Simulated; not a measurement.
# Which band structure is which?

MgCl₂, MgBr₂ and MgI₂ in single layers of one structure, each calculated with the PBE functional. They differ in one element alone, Cl, Br and I, which stand in one column of the periodic table. Each panel has its zero at its own valence-band top.

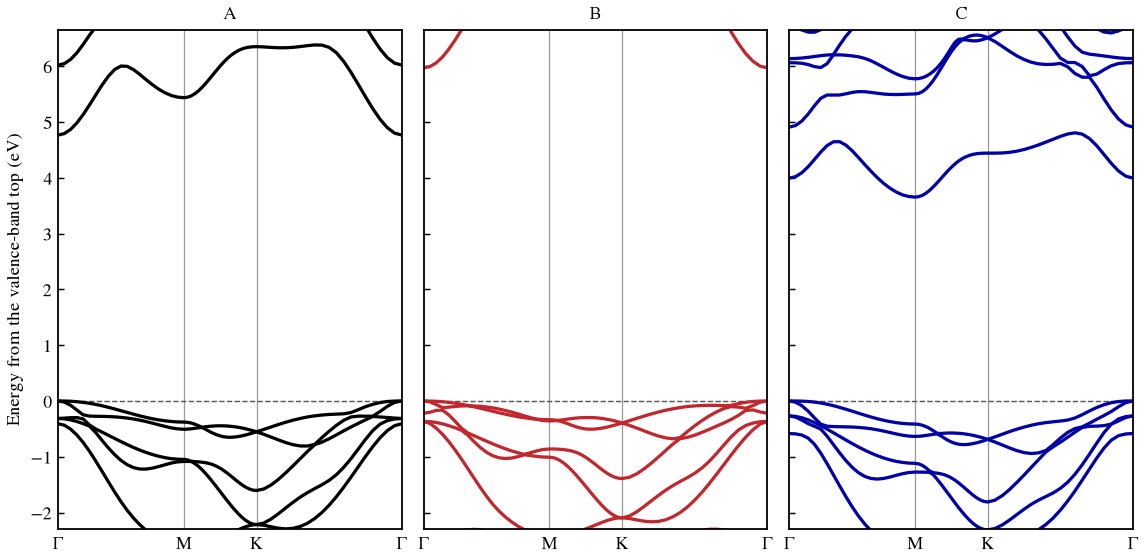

**Which panel shows which compound? The gap falls down the column in these runs.**

A is MgBr₂, B is MgCl₂ and C is MgI₂.

| compound | a (Å) | gap on the path (eV) | kind | valence top | conduction bottom |
| --- | --- | --- | --- | --- | --- |
| MgCl₂ | 3.68 | 5.97 | direct | Γ | Γ |
| MgBr₂ | 3.88 | 4.77 | direct | Γ | Γ |
| MgI₂ | 4.20 | 3.65 | indirect | Γ | M |

MgCl₂ is direct, MgBr₂ is direct and MgI₂ is indirect. Spin–orbit coupling is left out, which matters most for the heaviest of them.

What the underlying runs cost (SCF and bands, PBE, 3 atoms, cutoff 420 eV), on shared hosts:

| formula | k-mesh | hardware | wall time |
| --- | --- | --- | --- |
| MgCl2 | 8×8×1 | 4 threads of AMD EPYC 9R45 (Zen 5) | 0.94 s |
| MgBr2 | 8×8×1 | 4 threads of Intel Xeon Platinum 8559C (Emerald Rapids) | 1.6 s |
| MgI2 | 7×7×1 | 4 threads of Arm Neoverse V2 | 3.3 s |
